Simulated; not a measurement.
# F on a Mo(110) slab cut from the Im-3m phase: a line through an energy map

How does the energy of F on a Mo(110) slab cut from the Im-3m phase (3 atoms of substrate and one adsorbate in a 1 × 1 cell) vary with height of F4 above the plane of Mo3, at position of F4 along the first surface vector, from above Mo3 = 0.91 Å?

The COD entry's cell or inner coordinates are ideal or old and differ from later refinements, so a difference from it is no clean test against experiment.

Program: an electronic-structure code. Level of theory: DFT PBE, scalar-relativistic, plane waves, PAW. These are calculated values, not measurements.

8 further runs of the same task are left out: 8 set aside as unsound or not needed.

## (1) Starting point

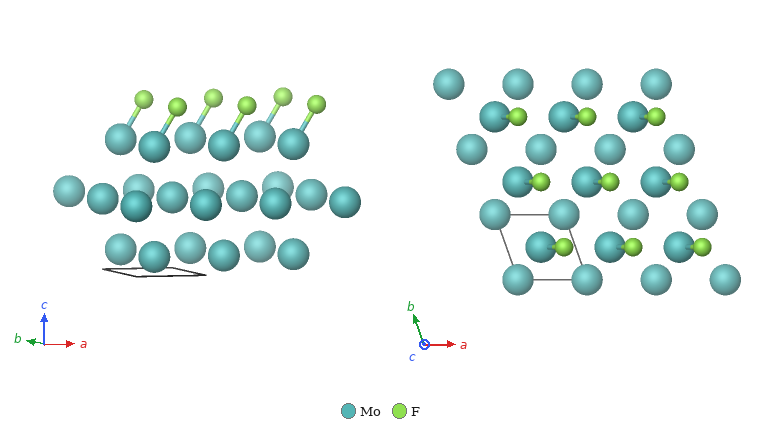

Start, viewed from the side (left, normal up) and from above (right); molybdenum teal, fluorine green; 3×3 surface cells (two deep in side views), with atoms on the cell's edges repeated; the outline under the slab is one cell, and the vacuum is left out.

Coordinates:

```cif
data_structure
_symmetry_space_group_name_H-M 'P1'
_symmetry_Int_Tables_number 1
_cell_length_a 2.7370
_cell_length_b 2.7370
_cell_length_c 21.3082
_cell_angle_alpha 90.000
_cell_angle_beta 90.000
_cell_angle_gamma 109.471
_cell_volume 150.50
loop_
_atom_site_label
_atom_site_type_symbol
_atom_site_symmetry_multiplicity
_atom_site_Wyckoff_symbol
_atom_site_fract_x
_atom_site_fract_y
_atom_site_fract_z
_atom_site_occupancy
Mo1 Mo 1 a 0.50000 0.50000 0.18772 1
Mo2 Mo 1 a 0.00000 0.00000 0.28882 1
Mo3 Mo 1 a 0.50000 0.50000 0.38991 1
F1 F 1 a 0.83333 0.50000 0.46218 1
```

This is the geometry of the first run shown, built on a cell relaxed beforehand with the same method.

## (2) What is varied

Atoms count from 1 in the order of the input.

F is moved along a line over the surface and along the normal, above a rigid substrate.

- position of F4 along the first surface vector, from above Mo3: 6 values from 0.00 to 2.28 Å, periodic
- height of F4 above the plane of Mo3: 7 values from 1.17 to 3.87 Å

Nothing else is relaxed. Points are written as (first, second).

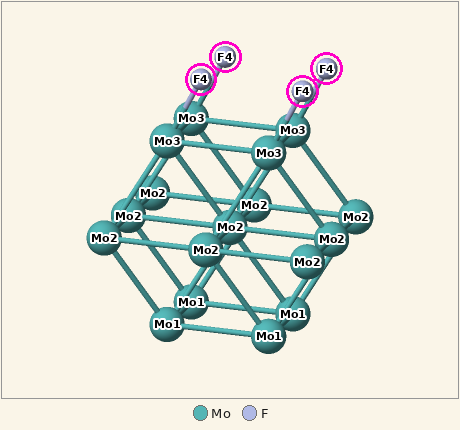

The geometry at (0.91 Å, 1.54 Å). Rings mark the moved atoms.

## (3) Point (0.91 Å, 1.54 Å)

The cell repeats along c, and a dipole correction in the vacuum removes the field between the copies.

The input, input.yaml:

```yaml
crystal:
  lattice:
    - [2.7370203482, 0.0, 0.0]
    - [-0.9123401161, 2.5804875313, 0.0]
    - [0.0, 0.0, 21.3082144315]
  atoms:
    - { symbol: Mo, position: [0.5, 0.5, 0.1877210319] }
    - { symbol: Mo, position: [0.0, 0.0, 0.2888163121] }
    - { symbol: Mo, position: [0.5, 0.5, 0.3899066465] }
    - { symbol: F, position: [0.8333333333, 0.5, 0.4621792437], spin: 1.0 }
basis:
  ecutwfc: 420
kpoints:
  mp_grid: { grid: [10, 10, 1] }
hamiltonian:
  xc: pbe
scf:
  occupations: { method: gaussian, width: 0.1 }
output:
  forces: true
  eigenvalues: true
  populations: true
magnetization:
  spin_polarized: true
efield:
  axis: 3
  dipole_correction: true
  ramp_width: 0.04
```

Run with:

```console
dft run input.yaml --threads 1 --pin off --max-ram 3072MiB --backend cpu --events-out ev --progress --plain --runs-dir out
```

The program printed, shortened:

```text
Warning: RAYON_NUM_THREADS=1 ignored (pool sized by the plan → 1); use --threads N
[...]
Pseudopotentials: kind: paw
Pseudopotential: Mo, paw, valence charge 14, recommended cutoff 420 eV (normal), Mo.paw
Pseudopotential: F, paw, valence charge 7, recommended cutoff 420 eV (normal), F.paw
Functional definition: PBE
[...]
Crystal: 4 atoms, lattice volume = 150.497 Å³
Basis set: ecut = 420 eV, 2989 PW (Γ), exchange–correlation on 40×40×288 points (8 copies of the dense FFT grid, shifted against one another)
Bands: 30, of which v1, the nominal top of the filled ones, is band 25 counted from 1 (24 counted from 0)
Symmetry: 1 space group operations
k-points: 52 of 100 (time reversal used)
[...]
Starting moments: Σ|m| = 1 μB on 1 of 4 sites
[...]
SCF iter   1: F=—  HF=-15675.401894 eV  |F-HF|=—  |Δ(HF+E_count)|=         —  Δρ=4.98e-2 (↑3.58e-2 ↓4.98e-2)  dr2=1.58e1  dr2_m=1.07e0  M=0.023 μB ∫|m|=0.121 μB  β_m=0.31  ethr=3.10e-3  p=-0.000 e·Å  D=-4.99e-7 V/Å  ΔV_dip=0.00 eV  dr2_dipole=5.94e-1  V_vac-E_F(+/−)=5.93/5.93 eV  [...]
spin=Collinear: LDOS preconditioning applied to the charge; magnetization (m = ρ↑ − ρ↓) channel mixes plain (no charge-response kernel on spin).
[...]
density mixer auto → msr1: a metal under ldos (density of states about μ 1.74 of a free-electron gas's, 14 screened modes)
[...]
SCF iter  15: F=-15674.144702 eV  HF=-15674.144702 eV  |F-HF|=2.18e-11  |Δ(HF+E_count)|=  8.99e-10  Δρ=2.21e-7 (↑2.21e-7 ↓2.06e-7)  dr2=1.45e-10  dr2_m=4.06e-11  M=0.000 μB ∫|m|=0.000 μB  ethr=1.00e-12  p=-0.033 e·Å  D=-3.97e-2 V/Å  ΔV_dip=0.85 eV  dr2_dipole=3.89e-11  [...]
WARN: the starting moments were not kept: the SCF closed with an absolute magnetisation of 5.0e-5 μB, where they sum to 1 μB in size (1 site). That is at most 0.1 of that sum. Measured as dr2_m measures the in/out step, that magnetisation stands 2.6e-10 eV from none, at or under the [...]
SCF converged after 15 iterations
Magnetization: 0.0000 μB (24.5000 up, 24.5000 down)
Absolute magnetization: 0.0001 μB (∫|ρ↑−ρ↓|, with the PAW one-centre terms)
Spin contamination: 0.0000 ħ² per cell (⟨S²⟩ above its minimum at these occupations)
Per-site moments (μB) at R_I (Å): [(1.807467142187831e-5, 1.1020390000509612), (5.87886985596906e-7, 1.1020039483762487), (6.218389394759789e-6, 0.738359385106887), (1.0879159887775912e-6, 0.738359385106887)]
Free energy (F): -15674.144702 eV
[...]
E sigma→0 (E₀):  -15674.133837 eV
Entropy (-TS):   -0.021731 eV (-5.433 meV/atom)
Fermi energy:    3.804223 eV
Dipole field:    D = -0.039708 V/Å  (p = -0.033025 e·Å, saw-weighted, corrected)
Work function:   Φ+ = 5.4774 eV   Φ− = 4.6313 eV
Levels:          The Fermi level and band energies are counted from a zero that moves with the ramp; work functions are not
[...]
--- Forces (eV/Å), atoms counted from 1 ---
  atom   1  Mo     0.05325861     0.00249198     0.03407581
  atom   2  Mo    -0.34414762    -0.06880817    -0.52066808
  atom   3  Mo    -2.38910477    -0.00738130    -4.00092831
  atom   4  F      2.67998842     0.07369652     4.48750953
[...]
--- Band table (eV; the first three rows and the last of 104) ---
[...]
--- Löwdin populations: 4 sites ---
  site symbol       q [e]    m [muB]
     0     Mo     13.9727     0.0000
     1     Mo     13.8791     0.0000
     2     Mo     13.5311     0.0000
     3      F      7.3537     0.0000
  spilling = 0.005377 (of n_electrons = 49.000000)
```

It took 81 s on 1 thread of Arm Neoverse V1, shared host; peak memory 0.58 GiB.

Read from this run: work function 5.48 eV (top face), 4.63 eV (bottom face); dipole along +c -0.033 e·Å per cell.

## (4) The run at (0.91 Å, 1.90 Å)

Changes to input.yaml since step 3:

```diff
@@ -9,3 +9,3 @@
     - { symbol: Mo, position: [0.5, 0.5, 0.3899066465] }
-    - { symbol: F, position: [0.8333333333, 0.5, 0.4621792437], spin: 1.0 }
+    - { symbol: F, position: [0.8333333333, 0.5, 0.4790741366], spin: 1.0 }
 basis:
@@ -22,2 +22,6 @@
   populations: true
+  write_density: true
+  write_potential: true
+  elf: true
+  volumetric_format: npy
 magnetization:
```

Run with:

```console
dft run input.yaml --threads 1 --pin off --max-ram 3072MiB --backend cpu --events-out ev --progress --plain --runs-dir out
```

The program printed, shortened:

```text
Warning: RAYON_NUM_THREADS=1 ignored (pool sized by the plan → 1); use --threads N
[...]
Pseudopotentials: kind: paw
Pseudopotential: Mo, paw, valence charge 14, recommended cutoff 420 eV (normal), Mo.paw
Pseudopotential: F, paw, valence charge 7, recommended cutoff 420 eV (normal), F.paw
Functional definition: PBE
[...]
Crystal: 4 atoms, lattice volume = 150.497 Å³
Basis set: ecut = 420 eV, 2989 PW (Γ), exchange–correlation on 40×40×288 points (8 copies of the dense FFT grid, shifted against one another)
Bands: 30, of which v1, the nominal top of the filled ones, is band 25 counted from 1 (24 counted from 0)
Symmetry: 1 space group operations
k-points: 52 of 100 (time reversal used)
[...]
Starting moments: Σ|m| = 1 μB on 1 of 4 sites
[...]
SCF iter   1: F=—  HF=-15675.792292 eV  |F-HF|=—  |Δ(HF+E_count)|=         —  Δρ=5.29e-2 (↑3.42e-2 ↓5.29e-2)  dr2=1.23e1  dr2_m=1.06e0  M=0.022 μB ∫|m|=0.128 μB  β_m=0.31  ethr=3.10e-3  p=-0.000 e·Å  D=-3.18e-7 V/Å  ΔV_dip=0.00 eV  dr2_dipole=4.31e-1  V_vac-E_F(+/−)=6.06/6.06 eV  [...]
spin=Collinear: LDOS preconditioning applied to the charge; magnetization (m = ρ↑ − ρ↓) channel mixes plain (no charge-response kernel on spin).
[...]
WARN: the starting moments were not kept: the SCF closed with an absolute magnetisation of 4.0e-5 μB, where they sum to 1 μB in size (1 site). That is at most 0.1 of that sum. Measured as dr2_m measures the in/out step, that magnetisation stands 1.8e-10 eV from none, at or under the [...]
WARN: The output density's exchange-correlation potential varies sharply where the density is thin. Do not read a vacuum level from v_tot or v_xc, or from such a field of the output density. On a cell that repeats whose density bears no net charge and no dipole along the vacuum's axis use [...]
Absolute magnetization: 0.0000 μB (∫|ρ↑−ρ↓|, with the PAW one-centre terms)
Spin contamination: 0.0000 ħ² per cell (⟨S²⟩ above its minimum at these occupations)
Per-site moments (μB) at R_I (Å): [(1.6439017288042484e-5, 1.1020390000509612), (1.686856940647316e-7, 1.1020039483762487), (4.5622944239721195e-6, 0.8694228441158485), (8.530404772044236e-7, 0.8694228441158485)]
Free energy (F): -15674.179300 eV
[...]
E sigma→0 (E₀):  -15674.169945 eV
Entropy (-TS):   -0.018711 eV (-4.678 meV/atom)
Fermi energy:    2.617469 eV
Dipole field:    D = -0.185108 V/Å  (p = -0.153954 e·Å, saw-weighted, corrected)
Work function:   Φ+ = 8.5526 eV   Φ− = 4.6082 eV
Levels:          The Fermi level and band energies are counted from a zero that moves with the ramp; work functions are not
[...]
--- Forces (eV/Å), atoms counted from 1 ---
  atom   1  Mo     0.03736452     0.01855232     0.04163669
  atom   2  Mo    -0.21223903    -0.05364143    -0.38877165
  atom   3  Mo     0.27124017     0.07119348     3.06790574
  atom   4  F     -0.09636519    -0.03610446    -2.72076858
[...]
--- Band table (eV; the first three rows and the last of 104) ---
[...]
--- Löwdin populations: 4 sites ---
  site symbol       q [e]    m [muB]
     0     Mo     13.9756     0.0000
     1     Mo     13.8742     0.0000
     2     Mo     13.5142     0.0000
     3      F      7.3758     0.0000
  spilling = 0.005309 (of n_electrons = 49.000000)
```

Wall time 91 s (1 thread of Arm Neoverse V1, shared host); peak memory 0.58 GiB.

From the log: work function 8.55 eV (top face), 4.61 eV (bottom face); dipole along +c -0.154 e·Å per cell.

By site:

```tsv
atom	Löwdin electrons
Mo1	13.98
Mo2	13.87
Mo3	13.51
F4	7.38
```

The Löwdin counts miss 0.26 of the 49 electrons, which the atomic orbitals do not span, so they are no charges.

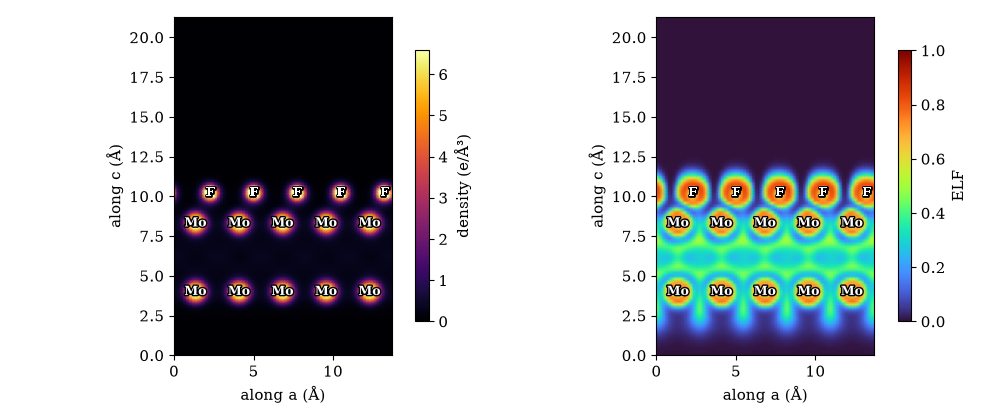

Density (left) and ELF (right) in a lattice plane of the grid's cell (edges 2.74 and 21.31 Å, at 0.500 of the third edge), which holds Mo and F. Only atoms in the plane are labelled; the density scale stops at 6.58 e/Å³. Both are smooth fields of the valence electrons: close to the nuclei they are not physical.

Outside the cores ELF peaks at 0.84 in the shell around F, 0.6 Å from F; 0.83 beside F, off the lines to its neighbours, 0.6 Å from F; 0.53 between the atoms, 1.8 Å from Mo.

(Continued in part 2 of 2.)
